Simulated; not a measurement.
# AlAg2: from a guess to a relaxed structure, part 3 of 4

Where does this trial cell of AlAg2 go when cell and atoms are let free?

DFT PBE, scalar-relativistic, plane waves, PAW. Earlier steps stand in the parts before.

### Step 5. Final relaxation

The end of the coarse run is the new start.

Contents of input.yaml:

```yaml
crystal:
  lattice:
    - [2.768037222, -1.85e-07, 0.0]
    - [-1.3840184508, 2.3971906454, 0.0]
    - [0.0, 0.0, 33.7574651968]
  atoms:
    - { symbol: Al, position: [0.6666666667, 0.3333333333, 0.2770025446] }
    - { symbol: Ag, position: [0.6666666667, 0.3333333333, 0.1891709447] }
    - { symbol: Ag, position: [0.3333333333, 0.6666666667, 0.3542439645] }
  periodic: [true, true, false]
basis:
  ecutwfc: 420
kpoints:
  mp_grid: { grid: [18, 18, 1] }
hamiltonian:
  xc: pbe
scf:
  occupations: { method: gaussian, width: 0.1 }
output:
  forces: true
  stress: true
  eigenvalues: true
  write_density: true
  write_potential: true
  elf: true
  volumetric_format: npy
relax:
  adjacent_minimum: "off"
  f_tol: 0.01
  max_steps: 80
  cell: { stress_2d_tol: 0.02 }
```

On the command line:

```sh
> dft run input.yaml --threads 1 --pin off --max-ram 2560MiB --backend cpu --events-out ev --progress --plain --runs-dir out
```

Output:

```text
Warning: crystal.periodic: the lattice vector that does not repeat stood 0.000° off the slab's normal, 33.757 Å along it as the deck builds it. The run solves the slab on a vector along the normal, 34.945 Å long, with every atom where it was (on the deck's vector they left 28.19 Å outside them, and the widest stretch free of ions among them is 2.96 Å). A fractional position that the run reports is one of the run's cell, which starts as this one, and not of the deck's: it goes into a deck with that cell's vectors. The slab on that cell runs as it stands in a deck that lists each atom with its symbol and moment, types crystal.periodic and leaves out crystal.checkpoint, crystal.saddle_side, crystal.structure_sha256, crystal.space_group, crystal.setting, crystal.reduce_to_primitive, crystal.supercell, crystal.defects and each atom's wyckoff. Where those keys changed the vectors of the plane, lay the indices of each lattice_plane and lattice_line anew on these rows. Along the normal they count this vector already. An outside_sphere can name other atoms there (type this run's as sites). In the order of the run's atom list the slab is: crystal.lattice: [[2.768037222, -1.85e-7, 0.0], [-1.3840184508, 2.3971906454, 0.0], [-0.0, -0.0, 34.94489344165835]]; position: [0.6666666667, 0.3333333332999999, 0.26758999206482575]; position: [0.6666666667, 0.3333333332999999, 0.1827429118539895]; position: [0.3333333333, 0.6666666667, 0.34220674682411356];
Warning: RAYON_NUM_THREADS=1 ignored (pool sized by the plan → 1); use --threads N
crystal.periodic: the lattice vector that does not repeat stood 0.000° off the slab's normal, 33.757 Å along it as the deck builds it. The run solves the slab on a vector along the normal, 34.945 Å long, with every atom where it was (on the deck's vector they left 28.19 Å outside them, and the widest stretch free of ions among them is 2.96 Å). A fractional position that the run reports is one of the run's cell, which starts as this one, and not of the deck's: it goes into a deck with that cell's vectors. The slab on that cell runs as it stands in a deck that lists each atom with its symbol and moment, types crystal.periodic and leaves out crystal.checkpoint, crystal.saddle_side, crystal.structure_sha256, crystal.space_group, crystal.setting, crystal.reduce_to_primitive, crystal.supercell, crystal.defects and each atom's wyckoff. Where those keys changed the vectors of the plane, lay the indices of each lattice_plane and lattice_line anew on these rows. Along the normal they count this vector already. An outside_sphere can name other atoms there (type this run's as sites). In the order of the run's atom list the slab is: crystal.lattice: [[2.768037222, -1.85e-7, 0.0], [-1.3840184508, 2.3971906454, 0.0], [-0.0, -0.0, 34.94489344165835]]; position: [0.6666666667, 0.3333333332999999, 0.26758999206482575]; position: [0.6666666667, 0.3333333332999999, 0.1827429118539895]; position: [0.3333333333, 0.6666666667, 0.34220674682411356];
[... 9 set-up lines as earlier in the session ...]
Crystal: 3 atoms, lattice volume = 231.877 Å³
Basis set: ecut = 420 eV, 4545 PW (Γ), exchange–correlation on 40×40×480 points (8 copies of the dense FFT grid, shifted against one another)
Bands: 25, of which v1, the nominal top of the filled ones, is band 21 counted from 1 (20 counted from 0)
[... 2 set-up lines as earlier in the session ...]
k-points: 37 of 324 (time reversal used)
[... 8 set-up lines as earlier in the session ...]
SCF iter   1: F=—  HF=-15717.766710 eV  |F-HF|=—  |Δ(HF+E_count)|=         —  Δρ=9.62e-4  dr2=1.65e-2  ethr=1.77e-3  ⟨swp⟩=13.7  Hψ=7368  notcnv=0
preconditioner: auto → LDOS  [insulator: Δε(μ)=0.185 eV  Ē_g=7.757 eV  σ=0.100 eV  W_gap=0.56  n_scr=22 (ndim 8)  ℏωp=12.2 eV  f_vac=0.723  D(μ)=1.01/eV (n_scr^D=8)  ε∞_Penn≈3.5  β→1.0]
SCF iter   2: F=—  HF=-15717.767911 eV  |F-HF|=—  |Δ(HF+E_count)|=   1.20e-3  Δρ=1.08e-3  dr2=1.21e-2  ethr=4.02e-5  ⟨swp⟩=3.1  Hψ=2283  notcnv=0  defer=7
SCF iter   3: F=—  HF=-15717.766403 eV  |F-HF|=—  |Δ(HF+E_count)|=   1.51e-3  Δρ=3.45e-4  dr2=6.79e-4  ethr=2.95e-5  ⟨swp⟩=2.5  Hψ=1541  notcnv=0  defer=7
SCF iter   4: F=—  HF=-15717.766326 eV  |F-HF|=—  |Δ(HF+E_count)|=   7.67e-5  Δρ=7.45e-5  dr2=1.87e-5  ethr=1.66e-6  ⟨swp⟩=3.5  Hψ=2112  notcnv=0  defer=7
SCF iter   5: F=—  HF=-15717.766414 eV  |F-HF|=—  |Δ(HF+E_count)|=   8.73e-5  Δρ=2.97e-5  dr2=2.10e-6  ethr=4.56e-8  ⟨swp⟩=3.5  Hψ=2168  notcnv=0  defer=7
SCF iter   6: F=—  HF=-15717.766415 eV  |F-HF|=—  |Δ(HF+E_count)|=   9.42e-7  Δρ=8.55e-6  dr2=3.85e-7  ethr=5.11e-9  ⟨swp⟩=3.2  Hψ=1941  notcnv=0  defer=6
iter 7 did not close the SCF: its close was put off until two iterations running show no level that it waits for move by more than its bar (scf_convergence_deferred on its scf_iter line)
SCF iter   7: F=-15717.766415 eV  HF=-15717.766415 eV  |F-HF|=6.15e-8  |Δ(HF+E_count)|=   3.01e-7  Δρ=3.46e-6  dr2=4.25e-8  ethr=2.44e-10  ⟨swp⟩=22.5  Hψ=10277  notcnv=0
iter 8 did not close the SCF: its close was put off until two iterations running show no level that it waits for move by more than its bar (scf_convergence_deferred on its scf_iter line)
SCF iter   8: F=-15717.766415 eV  HF=-15717.766415 eV  |F-HF|=7.20e-9  |Δ(HF+E_count)|=   7.75e-8  Δρ=1.42e-6  dr2=4.75e-9  ethr=1.04e-10  ⟨swp⟩=11.4  Hψ=7971  notcnv=0
SCF iter   9: F=-15717.766415 eV  HF=-15717.766415 eV  |F-HF|=3.42e-9  |Δ(HF+E_count)|=   6.25e-9  Δρ=3.22e-7  dr2=2.02e-10  ethr=1.16e-11  ⟨swp⟩=10.4  Hψ=7612  notcnv=0
SCF 1 converged in 9 iterations: F = -15717.766415 eV  dr2 = 2.02e-10
relax step   1: F+E_penalty+E_count = -15717.76641495 eV  Δ(F+E_penalty+E_count) = +0.000e0 eV  max|allowed force component| = 2.217e-1 eV/Å  Δτ_max = 0.0000 Å  P = +2.625 N/m  Ω = 231.877 Å³  fix = [c, alpha, beta]  reactions: c +0.000 N/m  (9 SCF iters, dr2 threshold 1.00e-7 eV, accepted)
Crystal: 3 atoms, lattice volume = 236.812 Å³
Basis set: ecut = 420 eV, 4677 PW (Γ), exchange–correlation on 40×40×480 points (8 copies of the dense FFT grid, shifted against one another)
[... 2 set-up lines as earlier in the session ...]
iter 1 solved again at ethr=2.11e-4 eV; its pass at ethr=3.10e-3 eV (dr2=8.66e-2 eV) is discarded
SCF iter   1: F=—  HF=-15717.845675 eV  |F-HF|=—  |Δ(HF+E_count)|=         —  Δρ=5.77e-3  dr2=8.87e-2  ethr=2.11e-4  ⟨swp⟩=2.3  Hψ=7473  notcnv=0
preconditioner: auto → LDOS  [metal: Δε(μ)=0.028 eV  Ē_g=7.799 eV  σ=0.100 eV  W_gap=0.15  n_scr=22 (ndim 8)  ℏωp=12.1 eV  f_vac=0.735  D(μ)=1.51/eV (n_scr^D=10)  β→1.0]
SCF iter   2: F=—  HF=-15717.850227 eV  |F-HF|=—  |Δ(HF+E_count)|=   4.55e-3  Δρ=5.62e-3  dr2=1.24e-1  ethr=2.11e-4  ⟨swp⟩=2.3  Hψ=1855  notcnv=0
SCF iter   3: F=—  HF=-15717.824964 eV  |F-HF|=—  |Δ(HF+E_count)|=   2.53e-2  Δρ=9.67e-4  dr2=4.44e-3  ethr=2.11e-4  ⟨swp⟩=2.9  Hψ=2329  notcnv=0  defer=8
SCF iter   4: F=—  HF=-15717.825674 eV  |F-HF|=—  |Δ(HF+E_count)|=   7.11e-4  Δρ=5.51e-4  dr2=5.76e-4  ethr=1.08e-5  ⟨swp⟩=2.5  Hψ=1822  notcnv=0  defer=8
SCF iter   5: F=—  HF=-15717.825524 eV  |F-HF|=—  |Δ(HF+E_count)|=   1.50e-4  Δρ=2.01e-4  dr2=8.60e-5  ethr=1.40e-6  ⟨swp⟩=4.0  Hψ=2304  notcnv=0  defer=8
SCF iter   6: F=—  HF=-15717.825589 eV  |F-HF|=—  |Δ(HF+E_count)|=   6.58e-5  Δρ=1.18e-4  dr2=2.15e-5  ethr=2.10e-7  ⟨swp⟩=2.6  Hψ=1862  notcnv=0  defer=8
SCF iter   7: F=—  HF=-15717.825584 eV  |F-HF|=—  |Δ(HF+E_count)|=   5.20e-6  Δρ=4.97e-5  dr2=3.31e-6  ethr=5.24e-8  ⟨swp⟩=3.4  Hψ=1964  notcnv=0  defer=8
SCF iter   8: F=—  HF=-15717.825583 eV  |F-HF|=—  |Δ(HF+E_count)|=   8.68e-7  Δρ=1.55e-5  dr2=3.52e-7  ethr=8.08e-9  ⟨swp⟩=2.8  Hψ=1843  notcnv=0  defer=8
iter 9 did not close the SCF: its close was put off until two iterations running show no level that it waits for move by more than its bar (scf_convergence_deferred on its scf_iter line)
SCF iter   9: F=-15717.825584 eV  HF=-15717.825584 eV  |F-HF|=8.79e-9  |Δ(HF+E_count)|=   3.57e-7  Δρ=5.26e-6  dr2=3.59e-8  ethr=7.32e-10  ⟨swp⟩=21.5  Hψ=10412  notcnv=0
iter 10 did not close the SCF: its close was put off until two iterations running show no level that it waits for move by more than its bar (scf_convergence_deferred on its scf_iter line)
SCF iter  10: F=-15717.825584 eV  HF=-15717.825584 eV  |F-HF|=5.14e-9  |Δ(HF+E_count)|=   3.66e-9  Δρ=1.12e-6  dr2=2.54e-9  ethr=8.76e-11  ⟨swp⟩=11.0  Hψ=7966  notcnv=0
SCF iter  11: F=-15717.825584 eV  HF=-15717.825584 eV  |F-HF|=1.73e-9  |Δ(HF+E_count)|=   4.53e-9  Δρ=2.19e-7  dr2=3.01e-10  ethr=6.20e-12  ⟨swp⟩=10.2  Hψ=7641  notcnv=0
SCF 2 converged in 11 iterations: F = -15717.825584 eV  dr2 = 3.01e-10
relax step   2: F+E_penalty+E_count = -15717.82558373 eV  Δ(F+E_penalty+E_count) = -5.917e-2 eV  max|allowed force component| = 5.625e-2 eV/Å  Δτ_max = 0.1949 Å  P = +1.719 N/m  Ω = 236.812 Å³  energy of the carried Pulay correction = -4.753e-4 eV  fix = [c, alpha, beta]  reactions: c +0.000 N/m  (11 SCF iters, dr2 threshold 3.00e-7 eV, accepted)
Crystal: 3 atoms, lattice volume = 242.277 Å³
Basis set: ecut = 420 eV, 4761 PW (Γ), exchange–correlation on 40×40×480 points (8 copies of the dense FFT grid, shifted against one another)
iter 1 solved again at ethr=1.82e-5 eV; its pass at ethr=3.10e-3 eV (dr2=7.44e-3 eV) is discarded
SCF iter   1: F=—  HF=-15717.832912 eV  |F-HF|=—  |Δ(HF+E_count)|=         —  Δρ=1.21e-3  dr2=7.30e-3  ethr=1.82e-5  ⟨swp⟩=3.2  Hψ=7045  notcnv=0
preconditioner: auto → LDOS  [metal: Δε(μ)=0.021 eV  Ē_g=7.817 eV  σ=0.100 eV  W_gap=0.12  n_scr=22 (ndim 8)  ℏωp=11.9 eV  f_vac=0.735  D(μ)=1.70/eV (n_scr^D=12)  β→1.0]
SCF iter   2: F=—  HF=-15717.832412 eV  |F-HF|=—  |Δ(HF+E_count)|=   5.00e-4  Δρ=1.40e-3  dr2=3.80e-3  ethr=1.78e-5  ⟨swp⟩=2.2  Hψ=1678  notcnv=0
SCF iter   3: F=—  HF=-15717.831525 eV  |F-HF|=—  |Δ(HF+E_count)|=   8.88e-4  Δρ=2.65e-4  dr2=2.66e-4  ethr=9.28e-6  ⟨swp⟩=3.0  Hψ=2133  notcnv=0
SCF iter   4: F=—  HF=-15717.831571 eV  |F-HF|=—  |Δ(HF+E_count)|=   4.64e-5  Δρ=7.13e-5  dr2=3.35e-5  ethr=6.50e-7  ⟨swp⟩=2.7  Hψ=1865  notcnv=0
SCF iter   5: F=—  HF=-15717.831572 eV  |F-HF|=—  |Δ(HF+E_count)|=   8.48e-7  Δρ=3.34e-5  dr2=2.73e-6  ethr=8.18e-8  ⟨swp⟩=2.9  Hψ=1656  notcnv=0
SCF iter   6: F=-15717.831574 eV  HF=-15717.831574 eV  |F-HF|=1.69e-8  |Δ(HF+E_count)|=   1.95e-6  Δρ=5.72e-6  dr2=1.69e-7  ethr=7.32e-10  ⟨swp⟩=18.4  Hψ=11672  notcnv=0
SCF 3 converged in 6 iterations: F = -15717.831574 eV  dr2 = 1.69e-7
relax step   3: F+E_penalty+E_count = -15717.83157378 eV  Δ(F+E_penalty+E_count) = -5.990e-3 eV  max|allowed force component| = 4.565e-2 eV/Å  Δτ_max = 0.0176 Å  P = -0.373 N/m  Ω = 242.277 Å³  energy of the carried Pulay correction = -9.903e-4 eV  fix = [c, alpha, beta]  reactions: c -0.000 N/m  (6 SCF iters, dr2 threshold 3.00e-7 eV, accepted)
[... 11 lines left out ...]
relax step   4: F+E_penalty+E_count = -15717.83238541 eV  Δ(F+E_penalty+E_count) = -8.116e-4 eV  max|allowed force component| = 2.938e-3 eV/Å  Δτ_max = 0.0156 Å  P = -0.006 N/m  Ω = 241.656 Å³  energy of the carried Pulay correction = -9.324e-4 eV  fix = [c, alpha, beta]  reactions: c -0.000 N/m  (7 SCF iters, dr2 threshold 1.44e-7 eV, accepted)
[... 1 set-up line as earlier in the session ...]
iter 1 solved again at ethr=1.68e-6 eV; its pass at ethr=3.10e-3 eV (dr2=6.91e-4 eV) is discarded
SCF iter   1: F=—  HF=-15717.833004 eV  |F-HF|=—  |Δ(HF+E_count)|=         —  Δρ=5.51e-5  dr2=9.77e-7  ethr=1.68e-6  ⟨swp⟩=4.7  Hψ=10299  notcnv=0
eigensolver tolerance schedule: the retry pair's looser diagonalisation over-reported the residual by 705.88 of it (diagonalisation noise at 0.62 of the residual, at the tolerance the schedule requests for it); recorded, not acted on — ethr = c·dr2/N_el stays at c = 1.0e-1
preconditioner: auto → LDOS  [metal: Δε(μ)=0.016 eV  Ē_g=7.812 eV  σ=0.100 eV  W_gap=0.09  n_scr=22 (ndim 8)  ℏωp=11.9 eV  f_vac=0.735  D(μ)=1.65/eV (n_scr^D=12)  β→1.0]
SCF iter   2: F=—  HF=-15717.833308 eV  |F-HF|=—  |Δ(HF+E_count)|=   3.04e-4  Δρ=1.97e-5  dr2=6.23e-7  ethr=2.38e-9  ⟨swp⟩=4.5  Hψ=2930  notcnv=0
SCF iter   3: F=—  HF=-15717.833305 eV  |F-HF|=—  |Δ(HF+E_count)|=   2.52e-6  Δρ=9.94e-6  dr2=1.96e-7  ethr=1.52e-9  ⟨swp⟩=2.5  Hψ=1729  notcnv=0
SCF iter   4: F=—  HF=-15717.833307 eV  |F-HF|=—  |Δ(HF+E_count)|=   1.90e-6  Δρ=2.97e-6  dr2=1.68e-8  ethr=4.79e-10  ⟨swp⟩=3.4  Hψ=1978  notcnv=0
SCF iter   5: F=—  HF=-15717.833308 eV  |F-HF|=—  |Δ(HF+E_count)|=   4.27e-7  Δρ=3.46e-7  dr2=5.04e-10  ethr=4.11e-11  ⟨swp⟩=2.8  Hψ=1955  notcnv=0
SCF iter   6: F=—  HF=-15717.833308 eV  |F-HF|=—  |Δ(HF+E_count)|=   2.85e-8  Δρ=1.29e-7  dr2=5.80e-11  ethr=1.23e-12  ⟨swp⟩=3.8  Hψ=2151  notcnv=0
SCF iter   7: F=—  HF=-15717.833308 eV  |F-HF|=—  |Δ(HF+E_count)|=  4.00e-11  Δρ=3.07e-8  dr2=7.04e-12  ethr=1.00e-12  ⟨swp⟩=1.3  Hψ=961  notcnv=0
SCF iter   8: F=—  HF=-15717.833308 eV  |F-HF|=—  |Δ(HF+E_count)|=   1.14e-9  Δρ=2.60e-8  dr2=2.65e-12  ethr=1.00e-12  ⟨swp⟩=12.7  Hψ=6353  notcnv=0
SCF iter   9: F=-15717.833308 eV  HF=-15717.833308 eV  |F-HF|=3.09e-11  |Δ(HF+E_count)|=  1.09e-11  Δρ=7.68e-9  dr2=2.08e-13  ethr=1.00e-12  ⟨swp⟩=6.8  Hψ=4195  notcnv=0
SCF 5 converged in 9 iterations: F = -15717.833308 eV  dr2 = 2.08e-13
relax step   5: F+E_penalty+E_count = -15717.83330777 eV  Δ(F+E_penalty+E_count) = -9.224e-4 eV  max|allowed force component| = 2.960e-3 eV/Å  Δτ_max = 0.0000 Å  P = -0.007 N/m  Ω = 241.656 Å³  fix = [c, alpha, beta]  reactions: c -0.000 N/m  stress off target by 7.02e-3 N/m on what of the cell is left free  SCF on the basis re-selected at this cell (its energy is not comparable with the rows above)  (9 SCF iters)
basis re-selected at this cell: Δ(F+E_penalty+E_count) = -9.224e-4 eV, ΔP = -0.001 N/m vs the last step (what re-selecting the basis moved, of the pressure what is left beyond the Pulay correction that the steps carried, after the strain that the cell walked since its last selection, with what the two solves' SCF thresholds leave and, on support functions, any second-order correction that the steps lacked; it is no measure of the basis error at this ecutwfc). This SCF's stress stands 7.02e-3 N/m from its target on what of the cell is left free (relax.cell.stress_2d_tol is 2.00e-2 N/m) and its largest allowed force component is 2.96e-3 eV/Å (relax.f_tol is 1.00e-2 eV/Å): within both
WARN: The output density's exchange-correlation potential varies sharply where the density is thin. Do not read a vacuum level from v_tot or v_xc, or from such a field of the output density. On a cell that repeats whose density bears no net charge and no dipole along the vacuum's axis use v_es (v_loc + v_h of the components); under efield.dipole_correction with no amplitude use v_es + v_field, which holds any external_charges[].barrier, or the levels of the report's work_function block, which leave it out; under a non-zero efield.amplitude the vacuum is tilted and has no level; on a cell that repeats and bears such a dipole with no correction it is tilted too, and efield.dipole_correction with no amplitude gives each side of its ramp a level where efield: is served; in a cell that repeats whose density bears a net charge (total_charge, or a fill off its count) it is curved and has none; of a slab under crystal.periodic whose density bears no net charge use v_es, which has a level on each side, short of where the two are joined; of another it falls or rises all the way out and has none; of a slab beside external_charges read slab_vacuum_level instead, which it has where they leave it neutral. The grid or the basis barely resolves most such structure, and the values can differ between equally converged runs; as a rule a tighter scf.convergence.dr2_threshold does not remove it. Where the density itself ripples (under the LDA too) a higher basis.ecutwfc lessens it. The files hold the spikes' plane waves up to the density's cutoff. Files: v_tot_of_output_density and the like, and their columns of v_z.tsv (output.write_potential); v_xc_of_output_density and the like, and their columns of v_comp_z.tsv (output.write_potential_components). Measured: with its Gaussian average of σ = 0.25 Å subtracted twice, the exchange-correlation potential is over 0.1 eV at 3 of the grid points where the equally averaged density (valence and model cores) is under 1e-3 e/Å³, and 0.113 eV at the most among them, at an averaged density of 1.4e-9 e/Å³. See output.write_potential in the manual, Limitations
SCF converged after 9 iterations
Free energy (F): -15717.833308 eV
Harris-Foulkes:  -15717.833308 eV  (|F-HF|=3.09e-11)
Internal energy: -15717.825071 eV  (E = F + TS)
E sigma→0 (E₀):  -15717.829189 eV
Entropy (-TS):   -0.008237 eV (-2.746 meV/atom)
Fermi energy:    -4.569845 eV
--- Per-component energies (eV) ---
  E_band       = -1326.046997
  E_kinetic    = 1076.056701
  E_local      = -135485.538428  (includes V_loc(G=0)·N_el)
  E_nonlocal   = 169.975679
  E_hartree    = 67118.715147
  E_xc         = -408.230925
  E_vxc        = -496.981426  (∫ρ·V_xc dr)
  E_paw        = -8271.282679  (= ΣΔE_a)
  E_vpaw       = -826.990368  (= ΣTr[D̂ρ^β])
  E_aug_tail   = 0.000614  (compensation charges beyond the density's cutoff)
  E_ewald      = 60082.478821
  E_smearing   = -0.008237  (= −TS)
  E_closure    = -0.000000  (closes the sum)
  Σ components = -15717.833308   (vs F -15717.833308, Δ=0.00e0)
--- Forces (eV/Å), atoms counted from 1 ---
  atom   1  Al    -0.00000000    -0.00000000     0.00263967
  atom   2  Ag    -0.00000000     0.00000000    -0.00296034
  atom   3  Ag    -0.00000000     0.00000000     0.00032114
  max |Σ_I F_I| component: 4.74e-7 eV/Å
--- 2D stress c σ (N/m, compression-positive) ---
       -0.007016       0.000000       0.000000
        0.000000      -0.007016      -0.000000
        0.000000      -0.000000      -0.000000
  P = ½ c Tr σ = -0.0070 N/m
--- Band table (eV; the first three rows and the last of 37) ---
  k-point 0: bands = ["-96.6432", "-96.4308", "-60.1079", "-60.0398", "-60.0398", "-59.9142", "-59.8209", "-59.8209", "-13.7825", "-11.1091", "-10.7102", "-9.6221", "-9.2889", "-9.2889", "-9.0538", "-9.0538", "-8.1668", "-8.1668", "-7.9289", "-7.9289", "-7.3899", "-5.3889", "-2.3469", "-0.2928", "0.0089"]
  k-point 1: bands = ["-96.6427", "-96.4303", "-60.1073", "-60.0446", "-60.0410", "-59.9136", "-59.8258", "-59.8222", "-13.7089", "-11.0238", "-10.6363", "-9.5967", "-9.3185", "-9.2404", "-9.0824", "-9.0055", "-8.2445", "-8.1774", "-8.0104", "-7.9388", "-7.3218", "-5.2540", "-2.2410", "-0.2187", "0.0910"]
  k-point 2: bands = ["-96.6414", "-96.4290", "-60.1057", "-60.0587", "-60.0445", "-59.9120", "-59.8398", "-59.8257", "-13.4902", "-10.7851", "-10.4308", "-9.5267", "-9.3904", "-9.1515", "-9.0986", "-8.8643", "-8.4309", "-8.2077", "-8.2042", "-7.9673", "-7.1466", "-4.8889", "-1.9373", "0.0034", "0.3356"]
  k-point 36: bands = ["-96.6254", "-96.4130", "-60.1531", "-60.1528", "-60.0861", "-59.9338", "-59.9338", "-59.8928", "-9.7421", "-9.5715", "-9.1885", "-9.1845", "-9.1836", "-9.1503", "-8.9793", "-8.9790", "-8.7906", "-8.6090", "-5.2289", "-5.0911", "-4.1695", "-1.1791", "-0.1305", "-0.0649", "1.5383"]
--- Relaxed structure (4 steps of the walk, 4 accepted, 1 SCFs on fresh bases) ---
  F+E_penalty+E_count = -15717.83330777 eV   max|allowed force component| = 2.960e-3 eV/Å   (the final SCF, on the basis selected at the relaxed cell)
  cell:  # Å, volume = 241.6564 Å³
    - [2.8258035445912535, -1.888521113124759e-7, 4.1427998369978676e-83]
    - [-1.4129016087449011, 2.4472177501461942, -5.025029616543087e-83]
    - [5.230048560674016e-82, -4.3056353329489185e-82, 34.94489344165835]
  atoms:
    - { symbol: Al, position: [0.6666666666666666, 0.3333333333333333, 0.2675146277431504] }
    - { symbol: Ag, position: [0.6666666666666666, 0.3333333333333333, 0.18889510532926657] }
    - { symbol: Ag, position: [0.33333333333333326, 0.6666666666666666, 0.33612991767051176] }
```

Wall time 5.6 min (1 thread of Intel Xeon at 2.50GHz (Skylake/Cascade Lake), shared host); peak memory 0.55 GiB.

The steps of the relaxation:

| step | energy from step 1 (eV/cell) | largest force component (eV/Å) | area (Å²) |
| --- | --- | --- | --- |
| 1 | 0.0000 | 0.2217 | 6.636 |
| 2 | -0.0592 | 0.0563 | 6.777 |
| 3 | -0.0652 | 0.0457 | 6.933 |
| 4 | -0.0660 | 0.0029 | 6.915 |
| 5 | -0.0669 | 0.0030 | 6.915 |

Step 1 is the start. The plane-wave basis is chosen anew at step 5, where the geometry repeats and the energy can jump. The program itself set the box along c to 34.9 Å, to cut off the images.

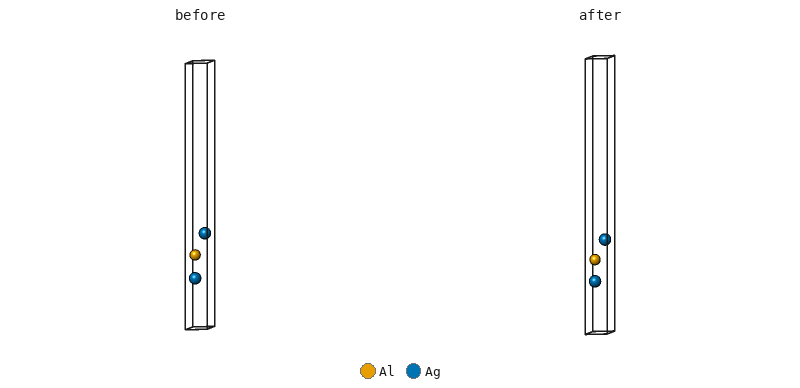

The sheet before (left) and after (right) the relaxation, at one scale.

|  | before | after |
| --- | --- | --- |
| a (Å) | 2.768 | 2.826 |
| b (Å) | 2.768 | 2.826 |
| γ (°) | 120.0 | 120.0 |
| area (Å²/atom) | 2.21 | 2.31 |
| thickness between outermost nuclei (Å) | 5.57 | 5.15 |
| shortest distance (Å) | 2.768 | 2.747 |
| layer group | p3m1 (No. 69) | p3m1 (No. 69) |

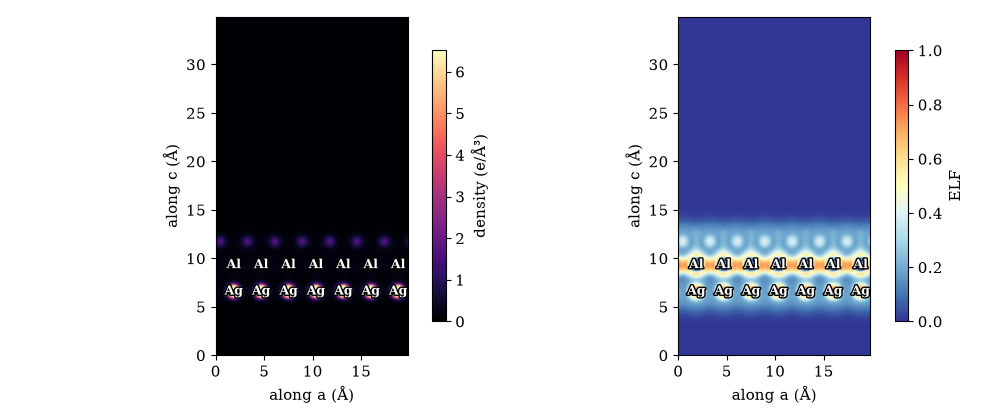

Density (left) and ELF (right) in a lattice plane of the grid's cell (edges 2.83 and 34.94 Å, at 0.333 of the third edge), which holds Al and Ag. Only atoms in the plane are labelled; the density scale stops at 6.51 e/Å³. Both are smooth fields of the valence electrons: close to the nuclei they are not physical.

Outside the cores ELF peaks at 0.73 on the Al–Al line, 1.1 Å from Al; 0.59 on the Al–Ag line, 1.0 Å from Al; 0.54 in the shell around Al, 1.0 Å from Al.

[end of part 3 of 4]
